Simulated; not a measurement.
# Phonon transport in GaN (P6_3mc)

How well does the lattice of GaN conduct heat?

Experimental results on record:
- thermal conductivity 210 W/m/K near room temperature (given in “Combining the AFLOW GIBBS and Elastic Libraries to efficiently and robustly screen thermo-mechanical properties of solids”, 2017, arXiv:1611.05714)

Program: an electronic-structure code. Level of theory: DFT LDA, scalar-relativistic, plane waves, PAW; PAW set soft_1. Results are calculated unless marked as measured.

The database entry behind the starting cell differs from later determinations by our own check (about 0.3 % short, ideal inner coordinate), so it need not match the best structure at ambient conditions.

### Step 1. The structure

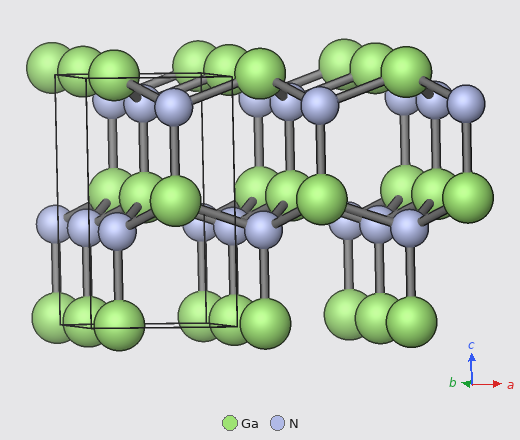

The starting structure, seen slightly off an axis (gallium green, nitrogen light blue). 3×3×1 cells are drawn. Some periodic images of atoms are drawn too.

Coordinates:

```cif
data_structure
_symmetry_space_group_name_H-M 'P6_3mc'
_symmetry_Int_Tables_number 186
_cell_length_a 3.1800
_cell_length_b 3.1800
_cell_length_c 5.1660
_cell_angle_alpha 90.000
_cell_angle_beta 90.000
_cell_angle_gamma 120.000
_cell_volume 45.24
loop_
_atom_site_label
_atom_site_type_symbol
_atom_site_symmetry_multiplicity
_atom_site_Wyckoff_symbol
_atom_site_fract_x
_atom_site_fract_y
_atom_site_fract_z
_atom_site_occupancy
Ga1 Ga 2 b 0.33333 0.66667 0.00000 1
N1 N 2 b 0.33333 0.66667 0.37500 1
```

### Step 2. Probe on a coarse mesh

A cheap single point shows whether the cell is a metal or an insulator and how far it is from rest; that sets the k-mesh and the occupations of what follows.

Input file input.yaml:

```yaml
crystal:
  lattice:
    - [3.18, 0.0, 0.0]
    - [-1.59, 2.753960784, 0.0]
    - [0.0, 0.0, 5.166]
  atoms:
    - { symbol: Ga, position: [0.3333333333, 0.6666666667, 0.0] }
    - { symbol: Ga, position: [0.6666666667, 0.3333333333, 0.5] }
    - { symbol: "N", position: [0.3333333333, 0.6666666667, 0.375] }
    - { symbol: "N", position: [0.6666666667, 0.3333333333, 0.875] }
kpoints:
  mp_grid: { grid: [6, 6, 4] }
hamiltonian:
  xc: lda
  pseudopotentials: { kind: paw, paw: { folder: soft_1 }, xc_functional: pbe }
scf:
  occupations: { method: gaussian, width: 0.1 }
  lower_state_search: "off"
output:
  forces: true
  stress: true
  eigenvalues: true
```

The run is started by

```
dft run input.yaml --threads 18 --pin off --max-ram 92160MiB --backend cuda --events-out ev --progress --plain --runs-dir out
```

Numbers of over 12 decimals in the logs are rounded to 6 here.

Log:

```text
Engine: dft, aarch64-unknown-linux-gnu
Pseudopotentials: kind: paw
Pseudopotential: Ga, paw, valence charge 13, recommended cutoff 420 eV (normal), soft_1/Ga.paw
Pseudopotential: N, paw, valence charge 5, recommended cutoff 420 eV (normal), soft_1/N.paw
Functional definition: SPW92
  exchange = slater_x
  correlation = pw_c
device memory: the entry about to start is reckoned to put 0.8 GiB on a device that reports 182.5 GiB free
GPU FFT provider: cuFFT
GPU libraries: cuBLAS 13.8.1, cuFFT 12.4.0, cuSOLVER 12.3.2
GPU matrix products: emulated (plane waves: as basis.precision tells), large ones in fixed point in workspaces of 1.00 GiB
Crystal: 4 atoms, lattice volume = 45.242 Å³
Basis set: ecut = 420 eV, 881 PW (Γ)
Bands: 22, of which v1, the nominal top of the filled ones, is band 18 counted from 1 (17 counted from 0)
Symmetry: 12 space group operations
Space group: P63mc (ITA 186), of the structure as read, at distance tolerance 3.6e-5 Å
k-points: 21 of 144 (time reversal used)
Non-local potential: Ga, projectors of the file, l = 0: 2, l = 1: 2, l = 2: 3, l = 3: 1
Non-local potential: N, projectors of the file, l = 0: 2, l = 1: 2, l = 2: 1
PAW form: soft (Blöchl's): semilocal exchange-correlation on the pseudo side does not see the compensation charge
PAW frozen core: Ga, regenerated for the run's functional, and the local potential with it (the file was generated under x = pbe(κ = 0.804, μ = 0.219515), c = pbe(β = 0.066725))
PAW frozen core: N, regenerated for the run's functional, and the local potential with it (the file was generated under x = pbe(κ = 0.804, μ = 0.219515), c = pbe(β = 0.066725))
PAW one-centre angular grid: Ga, 590 points (default); XC on 64 Gauss nodes
PAW one-centre angular grid: N, 110 points (default); XC on 64 Gauss nodes
Initial density: superposition of atomic densities (chi_scale 0.1, normalization cell, long waves kept (reshape's long-wave potential 0.00 eV rms))
Initial wavefunctions: pseudopotential atomic-orbital guess
GPU buffer pool allocated for 20736 grid points (all kernels)
GPU transforms: local potential and band sums: pruned to the plane-wave sphere, on 24×24×36
Functional: x = slater, c = lda
SCF iter   1: F=—  HF=-8165.423855 eV  |F-HF|=—  |Δ(HF+E_count)|=         —  Δρ=1.04e-1  dr2=4.28e0  ethr=3.10e-3  ⟨swp⟩=4.0  Hψ=1810  notcnv=0
preconditioner: auto → Resta (q_TF=auto, 2.626 Å⁻¹)  ε∞=4.8  [insulator: Δε(μ)=2.819 eV  Ē_g=16.904 eV  σ=0.100 eV  W_gap=1.00  n_scr=22 (ndim 8)  ℏωp=33.1 eV  f_vac=0.000  D(μ)=0.00/eV (n_scr^D=0)  ε∞_Penn≈4.8]
SCF iter   2: F=—  HF=-8164.335599 eV  |F-HF|=—  |Δ(HF+E_count)|=    1.09e0  Δρ=4.45e-2  dr2=4.91e-1  ethr=3.10e-3  ⟨swp⟩=2.2  Hψ=902  notcnv=0
SCF iter   3: F=—  HF=-8164.210779 eV  |F-HF|=—  |Δ(HF+E_count)|=   1.25e-1  Δρ=1.69e-2  dr2=9.82e-2  ethr=1.36e-3  ⟨swp⟩=2.0  Hψ=714  notcnv=0
SCF iter   4: F=—  HF=-8164.177784 eV  |F-HF|=—  |Δ(HF+E_count)|=   3.30e-2  Δρ=2.65e-3  dr2=3.95e-3  ethr=2.73e-4  ⟨swp⟩=3.0  Hψ=906  notcnv=0
SCF iter   5: F=—  HF=-8164.176553 eV  |F-HF|=—  |Δ(HF+E_count)|=   1.23e-3  Δρ=2.45e-3  dr2=1.43e-3  ethr=1.10e-5  ⟨swp⟩=2.0  Hψ=836  notcnv=0
SCF iter   6: F=—  HF=-8164.176732 eV  |F-HF|=—  |Δ(HF+E_count)|=   1.79e-4  Δρ=8.32e-4  dr2=2.08e-4  ethr=3.98e-6  ⟨swp⟩=2.0  Hψ=707  notcnv=0
SCF iter   7: F=—  HF=-8164.176609 eV  |F-HF|=—  |Δ(HF+E_count)|=   1.23e-4  Δρ=1.74e-4  dr2=1.20e-5  ethr=5.78e-7  ⟨swp⟩=2.1  Hψ=681  notcnv=0
SCF iter   8: F=—  HF=-8164.176763 eV  |F-HF|=—  |Δ(HF+E_count)|=   1.54e-4  Δρ=2.08e-5  dr2=1.59e-7  ethr=3.34e-8  ⟨swp⟩=2.0  Hψ=752  notcnv=0
SCF iter   9: F=-8164.176763 eV  HF=-8164.176763 eV  |F-HF|=2.27e-10  |Δ(HF+E_count)|=   7.47e-8  Δρ=2.43e-6  dr2=1.96e-9  ethr=2.78e-10  ⟨swp⟩=4.0  Hψ=1628  notcnv=0
SCF 1 converged in 9 iterations: F = -8164.176763 eV  dr2 = 1.96e-9
  greatest PAW one-centre occupation: 0.996 electrons in one spin orbital (limit 2), on the Ga atom at site 0 (counted from 0), in its partial waves of l = 2
SCF converged after 9 iterations
Free energy (F): -8164.176763 eV
Harris-Foulkes:  -8164.176763 eV  (|F-HF|=2.27e-10)
Internal energy: -8164.176763 eV  (E = F + TS)
E sigma→0 (E₀):  -8164.176763 eV
Fermi energy:    10.461445 eV
--- Per-component energies (eV) ---
  E_band       = -20.636553
  E_kinetic    = 481.793510
  E_local      = -2824.030325  (includes V_loc(G=0)·N_el)
  E_nonlocal   = -103.681586
  E_hartree    = 1783.609793
  E_xc         = -242.967036
  E_vxc        = -261.959734  (∫ρ·V_xc dr)
  E_paw        = -4078.692709  (= ΣΔE_a)
  E_vpaw       = -879.980632  (= ΣTr[D̂ρ^β])
  E_aug_tail   = 0.001267  (compensation charges beyond the density's cutoff)
  E_ewald      = -3183.826728
  E_core_change = 3.617051  (= ΣΔE_core)
  E_smearing   = -0.000000  (= −TS)
  E_closure    = -0.000000  (closes the sum)
  Σ components = -8164.176763   (vs F -8164.176763, Δ=0.00e0)
--- Forces (eV/Å), atoms counted from 1 ---
  atom   1  Ga    -0.00000000    -0.00000000    -0.12574674
  atom   2  Ga    -0.00000000     0.00000000    -0.12574674
  atom   3  N      0.00000000     0.00000000     0.12574771
  atom   4  N      0.00000000    -0.00000000     0.12574771
  max |Σ_I F_I| component: 1.94e-6 eV/Å
--- Stress (GPa, compression-positive) ---
       -5.186330       0.000000      -0.000000
        0.000000      -5.186330       0.000000
       -0.000000       0.000000      -3.117431
  P = ⅓ Tr σ = -4.4967 GPa (-44.967 kbar)
--- Band table (eV; the first three rows and the last of 21) ---
  k-point 0: bands = [... 14 lower, 8.3972, 9.4082, 9.4719, 9.4719, 11.4475, 13.6672, 18.5735, 19.2163]
  k-point 1: bands = [... 14 lower, 8.5470, 8.5470, 9.3072, 9.3072, 12.6089, 13.7813, 18.1842, 18.9182]
  k-point 2: bands = [... 14 lower, 8.9200, 8.9200, 8.9200, 8.9200, 13.7026, 13.7026, 17.8467, 17.8467]
  k-point 20: bands = [... 14 lower, 5.1892, 5.1892, 7.9466, 7.9466, 15.8485, 15.8485, 16.6585, 16.6585]
```

Wall time 1.3 s (1 × NVIDIA GB200 with 18 threads of Arm Neoverse V2, shared host); peak memory 1.1 GiB; 2 s of CPU time.

Reading the cycles: dr2 is the Hartree energy of the density residual (eV), the measure of convergence; HF is the Harris–Foulkes estimate of the energy, which meets the free energy F at convergence.

A gap read on the k-mesh alone can miss the band edges.

Numbers from this step:

| Property | Result |
| --- | --- |
| pressure | -4.497 GPa |
| gap on the k-mesh | 1.976 eV |
| volume per atom | 11.31 Å³/atom |

Force by atom:

```csv
atom,x (eV/Å),y (eV/Å),z (eV/Å),size
Ga1,0.000,0.000,-0.126,0.126
Ga2,0.000,0.000,-0.126,0.126
N3,0.000,0.000,0.126,0.126
N4,0.000,0.000,0.126,0.126
```

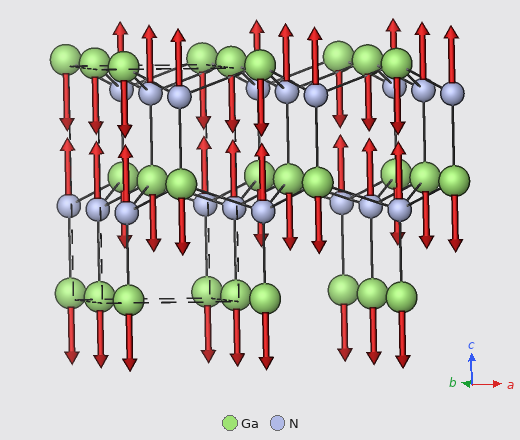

Force as arrows, the longest 0.126 eV/Å. 3×3×1 cells are drawn. Some periodic images of atoms are drawn too.

The start is under -4.5 GPa at this level and looks like an insulator or semiconductor on this mesh.

### Step 3. Finding the static equilibrium

The vibrations must be taken about the equilibrium of this functional, not about the starting cell, so the structure is relaxed.

input.yaml, the sections that differ from step 2:

```yaml
kpoints:
  mp_grid: { grid: [12, 12, 6] }
scf:
  occupations: { method: gaussian, width: 0.02 }
  lower_state_search: "off"
relax:
  adjacent_minimum: "off"
  f_tol: 0.005
  max_steps: 80
  cell: { stress_tol: 0.05 }
# crystal, hamiltonian, output: as in step 2
```

Log:

```text
[...]
Crystal: 4 atoms, lattice volume = 45.242 Å³
Basis set: ecut = 420 eV, 881 PW (Γ)
Bands: 22, of which v1, the nominal top of the filled ones, is band 18 counted from 1 (17 counted from 0)
Symmetry: 12 space group operations
[...]
k-points: 76 of 864 (time reversal used)
[...]
SCF iter   1: F=—  HF=-8165.425855 eV  |F-HF|=—  |Δ(HF+E_count)|=         —  Δρ=1.04e-1  dr2=4.28e0  ethr=3.10e-3  ⟨swp⟩=4.3  Hψ=6718  notcnv=0
[...]
SCF iter   2: F=—  HF=-8164.339873 eV  |F-HF|=—  |Δ(HF+E_count)|=    1.09e0  Δρ=4.45e-2  dr2=4.90e-1  ethr=3.10e-3  ⟨swp⟩=2.1  Hψ=3370  notcnv=0
[...]
SCF iter   9: F=-8164.181534 eV  HF=-8164.181534 eV  |F-HF|=8.00e-11  |Δ(HF+E_count)|=   3.82e-8  Δρ=1.61e-6  dr2=9.99e-10  ethr=2.20e-10  ⟨swp⟩=1.9  Hψ=5685  notcnv=0
SCF 1 converged in 9 iterations: F = -8164.181534 eV  dr2 = 9.99e-10
[...]
relax step   1: F+E_penalty+E_count = -8164.18153433 eV  Δ(F+E_penalty+E_count) = +0.000e0 eV  max|allowed force component| = 1.258e-1 eV/Å  Δτ_max = 0.0000 Å  P = -4.473 GPa  Ω = 45.242 Å³  (9 SCF iters, dr2 threshold 1.00e-7 eV, accepted)
[...]
Crystal: 4 atoms, lattice volume = 44.617 Å³
Basis set: ecut = 420 eV, 869 PW (Γ)
[...]
iter 1 solved again at ethr=9.52e-6 eV; its pass at ethr=3.10e-3 eV (dr2=3.43e-3 eV) is discarded
[...]
SCF iter   2: F=—  HF=-8164.196225 eV  |F-HF|=—  |Δ(HF+E_count)|=   1.01e-3  Δρ=6.26e-4  dr2=1.74e-4  ethr=9.52e-6  ⟨swp⟩=2.0  Hψ=2417  notcnv=0
[...]
SCF iter   5: F=-8164.196286 eV  HF=-8164.196286 eV  |F-HF|=5.95e-8  |Δ(HF+E_count)|=   5.60e-7  Δρ=3.99e-5  dr2=3.52e-7  ethr=1.11e-9  ⟨swp⟩=5.1  Hψ=7646  notcnv=0
SCF 2 converged in 5 iterations: F = -8164.196286 eV  dr2 = 3.52e-7
relax step   2: F+E_penalty+E_count = -8164.19628617 eV  Δ(F+E_penalty+E_count) = -1.475e-2 eV  max|allowed force component| = 9.264e-2 eV/Å  Δτ_max = 0.0002 Å  P = -1.823 GPa  Ω = 44.617 Å³  energy of the carried Pulay correction = +1.463e-3 eV  (5 SCF iters, dr2 threshold 4.00e-7 eV, accepted)
[...]
Crystal: 4 atoms, lattice volume = 44.186 Å³
[...]
SCF 3 converged in 5 iterations: F = -8164.200194 eV  dr2 = 2.60e-7
[...]
SCF 4 converged in 3 iterations: F = -8164.200235 eV  dr2 = 1.21e-7
[...]
SCF 5 converged in 4 iterations: F = -8164.200232 eV  dr2 = 1.97e-8
[...]
SCF 6 converged in 6 iterations: F = -8164.198056 eV  dr2 = 1.34e-11
[...]
SCF 7 converged in 4 iterations: F = -8164.198098 eV  dr2 = 8.90e-10
[...]
SCF iter   1: F=—  HF=-8164.198047 eV  |F-HF|=—  |Δ(HF+E_count)|=         —  Δρ=2.82e-6  dr2=1.25e-9  ethr=1.68e-8  ⟨swp⟩=3.0  Hψ=12082  notcnv=0
[...]
SCF iter   2: F=—  HF=-8164.198047 eV  |F-HF|=—  |Δ(HF+E_count)|=   1.54e-9  Δρ=1.93e-6  dr2=6.32e-10  ethr=3.48e-12  ⟨swp⟩=2.1  Hψ=3084  notcnv=0
[...]
SCF iter   4: F=-8164.198047 eV  HF=-8164.198047 eV  |F-HF|=1.27e-11  |Δ(HF+E_count)|=  2.82e-11  Δρ=4.39e-7  dr2=3.08e-11  ethr=1.00e-12  ⟨swp⟩=3.0  Hψ=6031  notcnv=0
SCF 8 converged in 4 iterations: F = -8164.198047 eV  dr2 = 3.08e-11
relax step   8: F+E_penalty+E_count = -8164.19804674 eV  Δ(F+E_penalty+E_count) = +5.120e-5 eV  max|allowed force component| = 2.013e-5 eV/Å  Δτ_max = 0.0000 Å  P = -0.002 GPa  Ω = 44.200 Å³  stress off target by 2.63e-3 GPa  SCF on the basis re-selected at this cell (its energy is not comparable with the rows above)  (4 SCF iters)
basis re-selected at this cell: Δ(F+E_penalty+E_count) = +5.120e-5 eV, ΔP = -0.001 GPa vs the last step (what re-selecting the basis moved, of the pressure what is left beyond the Pulay correction that the steps carried, after the strain that the cell walked since its last selection, with what the two solves' SCF thresholds leave and, on support functions, any second-order correction that the steps lacked; it is no m [...]
SCF converged after 4 iterations
Free energy (F): -8164.198047 eV
[...]
Internal energy: -8164.198047 eV  (E = F + TS)
E sigma→0 (E₀):  -8164.198047 eV
Fermi energy:    10.895018 eV
[...]
--- Forces (eV/Å), atoms counted from 1 ---
  atom   1  Ga     0.00000000    -0.00000000    -0.00002114
  atom   2  Ga     0.00000000     0.00000000    -0.00002114
  atom   3  N     -0.00000000    -0.00000000     0.00001913
  atom   4  N     -0.00000000     0.00000000     0.00001913
  max |Σ_I F_I| component: 4.01e-6 eV/Å
--- Stress (GPa, compression-positive) ---
       -0.002625       0.000000       0.000000
       -0.000000      -0.002625       0.000000
        0.000000       0.000000       0.000553
  P = ⅓ Tr σ = -0.0016 GPa (-0.016 kbar)
--- Band table (eV; the first three rows and the last of 76) ---
  k-point 0: bands = [... 14 lower, 8.7434, 9.7748, 9.8278, 9.8278, 11.9621, 14.2038, 19.0454, 19.7429]
  k-point 1: bands = [... 14 lower, 8.8127, 8.9829, 9.7516, 9.7516, 12.6105, 14.2604, 18.8514, 19.7757]
  k-point 2: bands = [... 14 lower, 9.0042, 9.0042, 9.5466, 9.5466, 13.5878, 14.3578, 18.4439, 18.8542]
  k-point 75: bands = [... 14 lower, 5.4096, 5.4096, 8.2630, 8.2630, 16.3163, 16.3163, 17.0845, 17.0845]
--- Relaxed structure (6 steps of the walk, 6 accepted, 2 SCFs on fresh bases) ---
  F+E_penalty+E_count = -8164.19804674 eV   max|allowed force component| = 2.013e-5 eV/Å   (the final SCF, on the basis selected at the relaxed cell)
  cell:  # Å, volume = 44.2004 Å³
    - [3.151650, 5.245850053601413e-19, -5.842759195890336e-18]
    - [-1.575825, 2.729409, 2.9213795979451715e-18]
    - [-9.491727674892647e-18, 0, 5.138303]
  atoms:
    - { symbol: Ga, position: [0.333333, 0.666667, -0.000699069] }
    - { symbol: Ga, position: [0.666667, 0.333333, 0.499301] }
    - { symbol: N, position: [0.333333, 0.666667, 0.375699] }
    - { symbol: N, position: [0.666667, 0.333333, 0.875699] }
```

Run time: 4.4 s. Hardware: 1 × NVIDIA GB200 with 18 threads; peak memory 1.1 GiB; 14 s of CPU time.

The steps of the relaxation:

```csv
step,energy less that of the first step (eV),largest force component (eV/Å),pressure (GPa),volume (Å³)
1,0.0000,0.1258,-4.47,45.24
2,-0.0148,0.0926,-1.82,44.62
3,-0.0187,0.0344,0.13,44.19
4,-0.0187,0.0176,0.06,44.20
5,-0.0187,0.0003,0.00,44.22
6,-0.0165,0.0002,-0.07,44.22
7,-0.0166,0.0000,0.00,44.20
8*,-0.0165,0.0000,0.00,44.20
```

Relaxation steps marked * repeat the geometry before them on a plane-wave basis chosen anew for their cell, so energy and pressure can jump there. The log counts 2 steps on a newly chosen plane-wave basis, not all of them marked here; energy and pressure can jump at such steps.

Forces are held to the 12 operations that the run works with; a distortion that breaks them can't arise in this run.

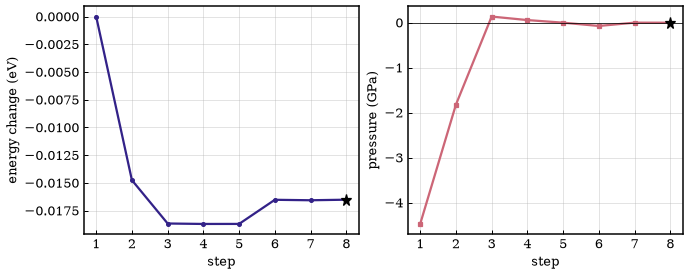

Energy and pressure along the relaxation. Stars mark steps on a basis chosen anew.

```csv
"conventional cell, symmetrised",before,after,change
a (Å),3.180,3.152,-0.9 %
b (Å),3.180,3.152,-0.9 %
c (Å),5.166,5.138,-0.5 %
volume (Å³/atom),11.31,11.05,-2.3 %
```

The relaxed structure:

```
Ga N
1.0
     3.15165    0.00000    0.00000
    -1.57582    2.72941    0.00000
     0.00000    0.00000    5.13830
Ga N
2 2
Cartesian
  0.0000 1.8196 -0.0036
  1.5758 0.9098 2.5656
  0.0000 1.8196 1.9305
  1.5758 0.9098 4.4996
```

This step gave:

* pressure: -0.001566 GPa
* gap on the k-mesh: 2.134 eV
* volume per atom: 11.05 Å³/atom

The relaxation ends with a largest force component of 2.0e-5 eV/Å and a pressure of 0.00 GPa.

### Step 4. Tight relaxation

The thresholds are tightened for a last relaxation ahead of the phonons, and where mesh or smearing change with them the cell follows.

input.yaml, the sections that differ from step 3:

```yaml
crystal:
  lattice:
    - [3.15164975, 0.0, 0.0]
    - [-1.575824875, 2.7294087473, 0.0]
    - [0.0, 0.0, 5.1383029334]
  atoms:
    - { symbol: Ga, position: [0.3333333333, 0.6666666667, -0.0006990692] }
    - { symbol: Ga, position: [0.6666666667, 0.3333333333, 0.4993009308] }
    - { symbol: "N", position: [0.3333333333, 0.6666666667, 0.3756990692] }
    - { symbol: "N", position: [0.6666666667, 0.3333333333, 0.8756990692] }
scf:
  occupations: { method: fixed }
  lower_state_search: "off"
relax:
  adjacent_minimum: "off"
  f_tol: 0.001
  max_steps: 60
  cell: { stress_tol: 0.01 }
# kpoints, hamiltonian, output: as in step 3
```

Log:

```text
[...]
GPU FFT provider: cuFFT
GPU libraries: cuBLAS 13.8.1, cuFFT 12.4.0, cuSOLVER 12.3.2
[...]
Crystal: 4 atoms, lattice volume = 44.200 Å³
Basis set: ecut = 420 eV, 845 PW (Γ)
Bands: 22, of which v1, the nominal top of the filled ones, is band 18 counted from 1 (17 counted from 0)
Symmetry: 12 space group operations
[...]
--- Relaxed structure (1 steps of the walk, 1 accepted, 1 SCFs on fresh bases) ---
[...]
cell:  # Å, volume = 44.2004 Å³
    - [3.151650, 0.0, 0.0]
    - [-1.575825, 2.729409, 0.0]
    - [0.0, 0.0, 5.1383029334]
  atoms:
    - { symbol: Ga, position: [0.333333, 0.666667, -0.000699069] }
    - { symbol: Ga, position: [0.666667, 0.333333, 0.499301] }
    - { symbol: N, position: [0.333333, 0.666667, 0.375699] }
    - { symbol: N, position: [0.666667, 0.333333, 0.8756990692] }
[key lines of the parts left out:]
SCF converged after 5 iterations
Free energy (F): -8164.198047 eV
Fermi energy:    9.827782 eV
P = ⅓ Tr σ = -0.0016 GPa (-0.016 kbar)
```

Run time: 1.9 s. Hardware: 1 × NVIDIA GB200 with 18 threads; peak memory 1.1 GiB; 4.2 s of CPU time.

Little changed from the start: no atom moved by 0.005 Å and no cell edge by 0.1 %.

Numbers from this step:

```yaml
pressure: -0.001564 GPa
```

The residual pressure is -0.0016 GPa, small enough for phonons.

(Part 1 of 3 ends here.)

[Logs are printed without paths, hosts, clocks, repeated set-up lines and the standing remarks that a program may print on its own settings, such as how far it seeks lower states.]

[Hosts, paths, dates, database ids (printed as entryN), source tags and the programs' standing remarks are cut or masked in the printed files.]

[A step with changed settings may run another functional than the one named; its input shows which.]
